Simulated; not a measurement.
# MgO (Fm-3m): G0W0 under other settings

A base run on MgO (Fm-3m), then changed inputs.

Method: G0W0 on PBE, plane waves, PAW; PAW set soft_1.

### Step 1. Set-up

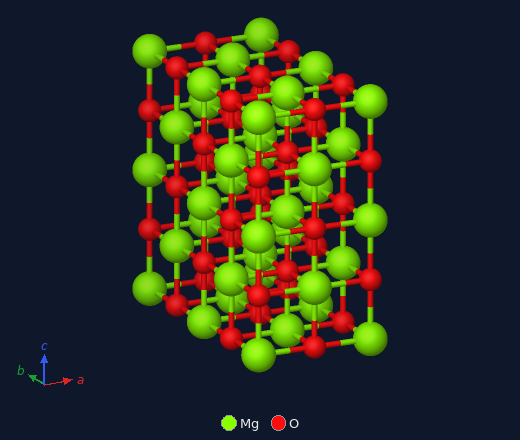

The cell as given, from a free direction (magnesium green, oxygen red). 1×2×2 cells are drawn. This picture shows the conventional cell, with its axes. Some periodic images of atoms are drawn too.

The cell and positions are those that the Materials Project relaxed with its own functionals (PBE, PBE+U or r2SCAN), kept fixed.

### Step 2. The base run: 8×8×8 mesh, 41 empty bands, screening to 100 eV, PAW set soft_1 files

G0W0 replaces the xc potential by the self-energy, built once from these orbitals. Only a window of levels is corrected, while the sums run over the empty bands that the input names. This step takes PAW set soft_1 files.

File input.yaml:

```yaml
crystal:
  lattice:
    - [0.0, 2.0970013927, 2.0970013927]
    - [2.0970013927, 0.0, 2.0970013927]
    - [2.0970013927, 2.0970013927, 0.0]
  atoms:
    - { symbol: Mg, position: [0.0, 0.0, 0.0] }
    - { symbol: O, position: [0.5, 0.5, 0.5] }
kpoints:
  mp_grid: { grid: [8, 8, 8] }
hamiltonian:
  xc: pbe
  pseudopotentials: { kind: paw, paw: { folder: soft_1 } }
scf:
  occupations: { method: fixed }
gw:
  n_empty_bands: 41
  ecut_chi: 100
  qp_bands: [v2, c2]
  qp_kpoints: band_edges
  screening: { model: contour_deformation }
```

Started as:

```
$ dft run input.yaml --threads 2 --pin off --max-ram 73728MiB --backend cuda --events-out ev --progress --plain --runs-dir out --devices 1 --max-vram 13GiB
```

Numbers of over 12 decimals in the logs are rounded to 6 here.

Output:

```text
GPUs: using 1 of 1 available (devices: 1).
Engine: dft, x86_64-unknown-linux-gnu
Pseudopotentials: kind: paw
Pseudopotential: Mg, paw, valence charge 10, recommended cutoff 420 eV (normal), soft_1/Mg.paw
Pseudopotential: O, paw, valence charge 6, recommended cutoff 420 eV (normal), soft_1/O.paw
Functional definition: PBE
  parameter kappa = 0.804
  parameter beta = 0.066725
  exchange = pbe_x(kappa = kappa, mu = beta*pi^2/3)
  correlation = pbe_c(beta = beta)
device memory: the entry about to start is reckoned to put 0.4 GiB on a device that reports 38.8 GiB free (of which the cap on the GPU budget leaves the run 13.0 GiB)
GPU FFT provider: cuFFT
GPU libraries: cuBLAS 13.8.2, cuFFT 12.4.0, cuSOLVER 12.3.4
Crystal: 2 atoms, lattice volume = 18.443 Å³
Basis set: ecut = 420 eV, 339 PW (Γ)
Bands: 12, of which v1, the nominal top of the filled ones, is band 8 counted from 1 (7 counted from 0)
Symmetry: 48 space group operations
Space group: Fm-3m (ITA 225), of the structure as read, at distance tolerance 2.6e-5 Å
k-points: 29 of 512
Non-local potential: Mg, projectors of the file, l = 0: 3, l = 1: 2, l = 2: 1
Non-local potential: O, projectors of the file, l = 0: 2, l = 1: 2, l = 2: 1
PAW form: soft (Blöchl's): semilocal exchange-correlation on the pseudo side does not see the compensation charge
PAW one-centre angular grid: Mg, 110 points (default); XC on 64 Gauss nodes
PAW one-centre angular grid: O, 110 points (default); XC on 64 Gauss nodes
Initial density: superposition of atomic densities (chi_scale 0.1, normalization cell, long waves kept (reshape's long-wave potential 0.00 eV rms))
Initial wavefunctions: pseudopotential atomic-orbital guess
GPU buffer pool allocated for 8000 grid points (all kernels)
GPU transforms: local potential and band sums: pruned to the plane-wave sphere, on 20×20×20
Functional: x = pbe(κ = 0.804, μ = 0.219515), c = pbe(β = 0.066725)
SCF iter   1: F=—  HF=-2494.086301 eV  |F-HF|=—  |Δ(HF+E_count)|=         —  Δρ=7.13e-2  dr2=5.03e-1  ethr=3.10e-3  ⟨swp⟩=4.1  Hψ=1965  notcnv=0  defer=20
preconditioner: auto → none  [insulator: Δε(μ)=4.534 eV  Ē_g=18.503 eV  n_scr=8 (ndim 8)  ℏωp=24.5 eV  f_vac=0.000  ε∞_Penn≈2.7]
SCF iter   2: F=—  HF=-2494.070458 eV  |F-HF|=—  |Δ(HF+E_count)|=   1.58e-2  Δρ=2.85e-2  dr2=8.04e-2  ethr=3.10e-3  ⟨swp⟩=2.9  Hψ=751  notcnv=0  defer=48
SCF iter   3: F=—  HF=-2494.119669 eV  |F-HF|=—  |Δ(HF+E_count)|=   4.92e-2  Δρ=4.63e-3  dr2=2.50e-3  ethr=5.03e-4  ⟨swp⟩=2.5  Hψ=592  notcnv=0  defer=55
SCF iter   4: F=—  HF=-2494.122899 eV  |F-HF|=—  |Δ(HF+E_count)|=   3.23e-3  Δρ=2.72e-3  dr2=9.18e-4  ethr=1.56e-5  ⟨swp⟩=2.2  Hψ=590  notcnv=0  defer=56
[...]
E_nonlocal   = 246.935791
  E_hartree    = 558.947267
  E_xc         = -100.781610
  E_vxc        = -129.132451  (∫ρ·V_xc dr)
  E_paw        = -463.345969  (= ΣΔE_a)
  E_vpaw       = -85.744046  (= ΣTr[D̂ρ^β])
  E_aug_tail   = 0.000768  (compensation charges beyond the density's cutoff)
  E_ewald      = -1294.918655
  E_smearing   = -0.000000  (= −TS)
  E_closure    = -0.000000  (closes the sum)
  Σ components = -2494.122640   (vs F -2494.122640, Δ=0.00e0)
--- Band table (eV; the first three rows and the last of 29) ---
  k-point 0: bands = [... 4 lower, -9.0985, 8.2162, 8.2162, 8.2162, 13.0890, 24.1069, 24.1069, 24.1069]
  k-point 1: bands = [... 4 lower, -8.9257, 7.2614, 8.1119, 8.1119, 13.9993, 22.4176, 24.4708, 24.4708]
  k-point 2: bands = [... 4 lower, -8.4774, 5.5425, 7.8713, 7.8713, 15.4415, 20.8843, 24.9989, 24.9989]
  k-point 28: bands = [... 4 lower, -7.4559, 5.2471, 5.2471, 6.4310, 19.9654, 19.9654, 20.5526, 23.9397]
--- G₀W₀: contour deformation, 6 samples at zero and on the imaginary axis and 4 off it, 512 q-points, 41 empty bands' worth ---
  eigenvalues of the whole cell's RPA ε∞ on this k-mesh (on a slab, of 1 + 4πα/V) = 3.0327, 3.0327, 3.0327; static W/v taken at q = 0 is 0.329737
  bands read: the sum over 49 bands ends inside a degenerate multiplet in 2 slots, whose members it reads at an even weight; the widest, k=5: bands 49 to 50 (counted from 1) at 1/2 each
  gw.qp_kpoints: band_edges: 14 of 29 stored k-points solved, in 1 pass; an edge of the gap read off the rows below is read off those points alone
    valence top: of the k-points left out ik 12 came nearest to being solved in a further pass, in band 7 (counted from 1, as in the quasiparticle table): it holds the edge there only if its correction is more favourable than any solved in that band by at least 0.741 eV; those differ by 0.513 eV
    conduction bottom: of the k-points left out ik 12 came nearest to being solved in a further pass, in band 9 (counted from 1, as in the quasiparticle table): it holds the edge there only if its correction is more favourable than any solved in that band by at least 3.104 eV; those differ by 0.751 eV
    ik  band        ε_KS         Σx   Σc(E_QP)       V_xc       Z   E_QP_lin       E_QP  E_QP is
     0     7      8.2162   -26.4736     4.3884   -20.9599  0.7952     7.0797     7.0909  root
     0     8      8.2162   -26.4736     4.3884   -20.9599  0.7952     7.0797     7.0909  root
     0     9     13.0890   -10.1548    -3.6117   -14.9022  0.8500    14.2317    14.2247  root
     0    10     24.1069    -3.7290    -4.7597    -9.6552  0.8367    25.2882    25.2734  root
     1     7      8.1119   -26.3679     4.4098   -20.8094  0.7948     6.9514     6.9632  root
     1     8      8.1119   -26.3679     4.4098   -20.8094  0.7948     6.9514     6.9632  root
     1     9     13.9993   -10.9361    -3.5540   -15.7438  0.8431    15.2621    15.2531  root
     1    10     22.4176    -4.1056    -4.7394    -9.9607  0.8338    23.5468    23.5332  root
[...]
28     7      5.2471   -23.9138     4.7034   -17.5720  0.7832     3.5742     3.6086  root
    28     8      6.4310   -24.7719     4.5673   -18.7527  0.7887     4.9561     4.9793  root
    28     9     19.9654    -7.8928    -4.5527   -13.9897  0.8216    21.5335    21.5095  root
    28    10     19.9654    -7.8928    -4.5527   -13.9897  0.8216    21.5335    21.5095  root
[key lines of the parts left out:]
SCF converged after 6 iterations
Free energy (F): -2494.122640 eV
Fermi energy:    8.216166 eV
```

The job ended after 9.1 s (1 × NVIDIA H100 80GB HBM3 (shared by 6 runs) with 2 threads of AMD EPYC 7R13 (Zen 3), shared host; peak memory 1 GiB; 10 s of CPU time).

Reading the cycles: dr2 is the Hartree energy of the density residual (eV), the measure of convergence; HF is the Harris–Foulkes estimate of the energy, which meets the free energy F at convergence.

This step gave:

```
bands summed                                 : 49
RPA ε∞ on this mesh (eigenvalues)            : 3.033, 3.033, 3.033
plane waves in the screening matrix          : 51
q-points in the mesh                         : 512
G0W0 gap on the mesh                         : 7.134 eV
k of the valence top                         : 0, 0, 0
k of the conduction bottom                   : 0, 0, 0
starting gap on the mesh                     : 4.873 eV
Z at the valence top                         : 0.7952
Z at the conduction bottom                   : 0.8500
least direct G0W0 gap on the computed points : 7.134 eV
```

The gap on the mesh goes from 4.87 eV to 7.13 eV, a correction of +2.26 eV. Between the two edge states, bare exchange in place of the xc potential would open the gap by 10.26 eV, and correlation takes back 8.00 eV.

### Step 3. Variant: potentials

Other atomic data (norm-conserving) test the pseudisation: the cutoff goes from 420 to 1240 eV, with the same valence electrons.

This step: G0W0 on PBE, plane waves, norm-conserving pseudopotentials.

input.yaml: that of step 2 with these lines changed.

```diff
@@ -12,3 +12,3 @@
   xc: pbe
-  pseudopotentials: { kind: paw, paw: { folder: soft_1 } }
+  pseudopotentials: { kind: nc }
 scf:
```

Output:

```text
GPUs: using 1 of 1 available (devices: 1).
[...]
GPU FFT provider: cuFFT
GPU libraries: cuBLAS 13.8.2, cuFFT 12.4.0, cuSOLVER 12.3.4
Crystal: 2 atoms, lattice volume = 18.443 Å³
Basis set: ecut = 1240 eV, 1837 PW (Γ)
Bands: 12, of which v1, the nominal top of the filled ones, is band 8 counted from 1 (7 counted from 0)
Symmetry: 48 space group operations
[...]
k-points: 29 of 512
[...]
GPU buffer pool allocated for 46656 grid points (all kernels)
[...]
SCF iter   1: F=—  HF=-2083.658514 eV  |F-HF|=—  |Δ(HF+E_count)|=         —  Δρ=9.40e-2  dr2=7.28e-1  ethr=3.10e-3  ⟨swp⟩=5.1  Hψ=1880  notcnv=0  defer=54
[...]
SCF iter   7: F=-2083.376920 eV  HF=-2083.376920 eV  |F-HF|=7.10e-10  |Δ(HF+E_count)|=   6.47e-8  Δρ=4.79e-6  dr2=1.22e-9  ethr=6.25e-10  ⟨swp⟩=6.0  Hψ=1481  notcnv=0
SCF 1 converged in 7 iterations: F = -2083.376920 eV  dr2 = 1.22e-9
[...]
0     7      8.2058   -26.4961     4.3885   -20.9729  0.7953     7.0597     7.0710  root
     0     8      8.2058   -26.4961     4.3885   -20.9729  0.7953     7.0597     7.0710  root
     0     9     13.0806   -10.1477    -3.6224   -14.8968  0.8501    14.2141    14.2073  root
     0    10     24.1019    -3.7199    -4.7766    -9.6651  0.8369    25.2853    25.2706  root
     1     7      8.1011   -26.3898     4.4100   -20.8214  0.7948     6.9307     6.9427  root
     1     8      8.1011   -26.3898     4.4100   -20.8214  0.7948     6.9307     6.9427  root
     1     9     13.9894   -10.9251    -3.5650   -15.7356  0.8433    15.2437    15.2348  root
     1    10     22.4137    -4.1105    -4.7533    -9.9821  0.8340    23.5457    23.5321  root
[...]
28     7      5.2331   -23.9244     4.7044   -17.5769  0.7833     3.5554     3.5900  root
    28     8      6.4186   -24.7946     4.5667   -18.7669  0.7888     4.9342     4.9576  root
    28     9     19.9480    -7.9083    -4.5678   -14.0270  0.8218    21.5231    21.4989  root
    28    10     19.9480    -7.9083    -4.5678   -14.0270  0.8218    21.5231    21.4989  root
[key lines of the parts left out:]
SCF converged after 7 iterations
Free energy (F): -2083.376920 eV
Fermi energy:    8.205794 eV
```

Wall time 21 s (1 × NVIDIA H100 80GB HBM3 (shared by 6 runs) with 2 threads); peak memory 0.99 GiB.

The G0W0 gap on the mesh is 7.136 eV.

Against the base:

| setting | base | variant |
| --- | --- | --- |
| files | PAW set soft_1 | norm-conserving |

| quantity | variant | base |
| --- | --- | --- |
| starting gap on the mesh | 4.875 | 4.873 |
| G0W0 gap on the mesh | 7.136 | 7.134 |
| least direct G0W0 gap on the computed points | 7.136 | 7.134 |
| Z at the valence top | 0.795 | 0.795 |
| Z at the conduction bottom | 0.850 | 0.850 |

### Step 4. Variant: potentials

This step: G0W0 on PBE, plane waves, PAW.

input.yaml: that of step 3 with these lines changed.

```diff
@@ -12,3 +12,3 @@
   xc: pbe
-  pseudopotentials: { kind: nc }
+  pseudopotentials: { kind: paw, source: dft }
 scf:
```

Output:

```text
GPUs: using 1 of 1 available (devices: 1).
[...]
GPU FFT provider: cuFFT
GPU libraries: cuBLAS 13.8.2, cuFFT 12.4.0, cuSOLVER 12.3.4
Crystal: 2 atoms, lattice volume = 18.443 Å³
Basis set: ecut = 930 eV, 1243 PW (Γ)
Bands: 12, of which v1, the nominal top of the filled ones, is band 8 counted from 1 (7 counted from 0)
Symmetry: 48 space group operations
[...]
k-points: 29 of 512
[...]
GPU buffer pool allocated for 46656 grid points (all kernels)
[...]
SCF iter   1: F=—  HF=-2494.360658 eV  |F-HF|=—  |Δ(HF+E_count)|=         —  Δρ=8.36e-2  dr2=6.40e-1  ethr=3.10e-3  ⟨swp⟩=4.7  Hψ=1788  notcnv=0  defer=52
[...]
SCF iter   6: F=-2494.156661 eV  HF=-2494.156661 eV  |F-HF|=5.08e-9  |Δ(HF+E_count)|=   1.05e-5  Δρ=2.84e-5  dr2=6.46e-8  ethr=6.25e-10  ⟨swp⟩=4.3  Hψ=1718  notcnv=0
SCF 1 converged in 6 iterations: F = -2494.156661 eV  dr2 = 6.46e-8
[...]
0     7      8.2324   -26.4751     4.3783   -20.9625  0.7951     7.0868     7.0981  root
     0     8      8.2324   -26.4751     4.3783   -20.9625  0.7951     7.0868     7.0981  root
     0     9     13.0979   -10.1439    -3.6091   -14.8914  0.8500    14.2433    14.2363  root
     0    10     24.1253    -3.7052    -4.7685    -9.6464  0.8366    25.3129    25.2980  root
     1     7      8.1274   -26.3689     4.4000   -20.8109  0.7947     6.9574     6.9694  root
     1     8      8.1274   -26.3689     4.4000   -20.8109  0.7947     6.9574     6.9694  root
     1     9     14.0093   -10.9247    -3.5538   -15.7338  0.8431    15.2736    15.2646  root
     1    10     22.4354    -4.1056    -4.7473    -9.9748  0.8337    23.5709    23.5572  root
[...]
28     7      5.2582   -23.9091     4.6985   -17.5679  0.7831     3.5808     3.6155  root
    28     8      6.4430   -24.7778     4.5607   -18.7582  0.7886     4.9608     4.9842  root
    28     9     19.9760    -7.9078    -4.5663   -14.0262  0.8215    21.5525    21.5281  root
    28    10     19.9760    -7.9078    -4.5663   -14.0262  0.8215    21.5525    21.5281  root
[key lines of the parts left out:]
SCF converged after 6 iterations
Free energy (F): -2494.156661 eV
Fermi energy:    8.232356 eV
```

Elapsed: 19 s, on 1 × NVIDIA H100 80GB HBM3 (shared by 6 runs) with 2 threads; peak memory 1 GiB; 20 s of CPU time.

The G0W0 gap on the mesh is 7.138 eV.

Against the base:

| setting | base | variant |
| --- | --- | --- |
| files | PAW set soft_1 | hard PAW |

| quantity | variant | base |
| --- | --- | --- |
| starting gap on the mesh | 4.866 | 4.873 |
| G0W0 gap on the mesh | 7.138 | 7.134 |
| least direct G0W0 gap on the computed points | 7.138 | 7.134 |
| Z at the valence top | 0.795 | 0.795 |
| Z at the conduction bottom | 0.850 | 0.850 |

### Step 5. Variant: frequency model

A plasmon pole stands in for the full frequency dependence of the screening; this run shows what that costs in accuracy.

This step: G0W0 on PBE, plane waves, PAW; PAW set soft_1.

input.yaml, the sections that differ from step 4:

```yaml
hamiltonian:
  xc: pbe
  pseudopotentials: { kind: paw, paw: { folder: soft_1 } }
gw:
  n_empty_bands: 41
  ecut_chi: 100
  qp_bands: [v2, c2]
  qp_kpoints: band_edges
  screening: { model: godby_needs }
# crystal, kpoints, scf: as in step 4
```

Output:

```text
GPUs: using 1 of 1 available (devices: 1).
[...]
GPU FFT provider: cuFFT
GPU libraries: cuBLAS 13.8.2, cuFFT 12.4.0, cuSOLVER 12.3.4
Crystal: 2 atoms, lattice volume = 18.443 Å³
Basis set: ecut = 420 eV, 339 PW (Γ)
Bands: 12, of which v1, the nominal top of the filled ones, is band 8 counted from 1 (7 counted from 0)
Symmetry: 48 space group operations
[...]
k-points: 29 of 512
[...]
GPU buffer pool allocated for 8000 grid points (all kernels)
[...]
SCF iter   1: F=—  HF=-2494.086301 eV  |F-HF|=—  |Δ(HF+E_count)|=         —  Δρ=7.13e-2  dr2=5.03e-1  ethr=3.10e-3  ⟨swp⟩=4.1  Hψ=1965  notcnv=0  defer=20
[...]
SCF iter   6: F=-2494.122640 eV  HF=-2494.122640 eV  |F-HF|=2.13e-8  |Δ(HF+E_count)|=   8.24e-6  Δρ=1.79e-5  dr2=1.93e-8  ethr=6.25e-10  ⟨swp⟩=4.0  Hψ=1566  notcnv=0
SCF 1 converged in 6 iterations: F = -2494.122640 eV  dr2 = 1.93e-8
[...]
0     7      8.2162   -26.4736     4.3874   -20.9599  0.8117     7.0838     7.0899  root
     0     8      8.2162   -26.4736     4.3874   -20.9599  0.8117     7.0838     7.0899  root
     0     9     13.0890   -10.1548    -3.6122   -14.9022  0.8596    14.2284    14.2243  root
     0    10     24.1069    -3.7290    -4.6901    -9.6552  0.7941    25.2540    25.3431  root
     1     7      8.1119   -26.3679     4.4064   -20.8094  0.8117     6.9532     6.9598  root
     1     8      8.1119   -26.3679     4.4064   -20.8094  0.8117     6.9532     6.9598  root
     1     9     13.9993   -10.9361    -3.5446   -15.7438  0.8538    15.2676    15.2625  root
     1    10     22.4176    -4.1056    -4.6718    -9.9607  0.8619    23.6093    23.6008  root
[...]
28     7      5.2471   -23.9138     4.6079   -17.5720  0.8112     3.4961     3.5131  root
    28     8      6.4310   -24.7719     4.5173   -18.7527  0.8111     4.9158     4.9292  root
    28     9     19.9654    -7.8928    -4.4818   -13.9897  0.8436    21.5934    21.5804  root
    28    10     19.9654    -7.8928    -4.4818   -13.9897  0.8436    21.5934    21.5804  root
[key lines of the parts left out:]
SCF converged after 6 iterations
Free energy (F): -2494.122640 eV
Fermi energy:    8.216166 eV
```

Wall time 11 s (1 × NVIDIA H100 80GB HBM3 (shared by 6 runs) with 2 threads); peak memory 1 GiB.

The G0W0 gap on the mesh is 7.134 eV.

Against the base:

| setting | base | variant |
| --- | --- | --- |
| frequency model | contour deformation | plasmon pole |

| quantity | variant | base |
| --- | --- | --- |
| starting gap on the mesh | 4.873 | 4.873 |
| G0W0 gap on the mesh | 7.134 | 7.134 |
| least direct G0W0 gap on the computed points | 7.134 | 7.134 |
| Z at the valence top | 0.812 | 0.795 |
| Z at the conduction bottom | 0.860 | 0.850 |

### Step 6. Summary of results

| Item | Value |
| --- | --- |
| base | 7.13 eV, 9.1 s |
| potentials | 7.14 eV, 21 s |
| potentials | 7.14 eV, 19 s |
| frequency model | 7.13 eV, 11 s |

**Reading.** Potentials: the gap moves by +0.002 eV and the time by a factor of 2.3 (the plane-wave cutoff goes from 420 to 1240 eV). Potentials: the gap moves by +0.004 eV and the time by a factor of 2.1 (the plane-wave cutoff goes from 420 to 930 eV). Frequency model: the gap moves by +0.0005 eV. All runs here use a coarse mesh and modest cutoffs; they test settings and are not final values.

[Paths, hosts, dates, memory and timing lines, banners, echoed tables and standing remarks are left out of the program output.]

[Logs are printed without paths, hosts, clocks, repeated set-up lines and the standing remarks that a program may print on its own settings, such as how far it seeks lower states.]

[Runs of the session that timed out or met a known fault of the program may be left out.]

[Cells called generated may have been cut or substituted from an entry of the Crystallography Open Database or the Materials Project.]

[Hosts, paths, dates, database ids (printed as entryN), source tags and the programs' standing remarks are cut or masked in the printed files.]
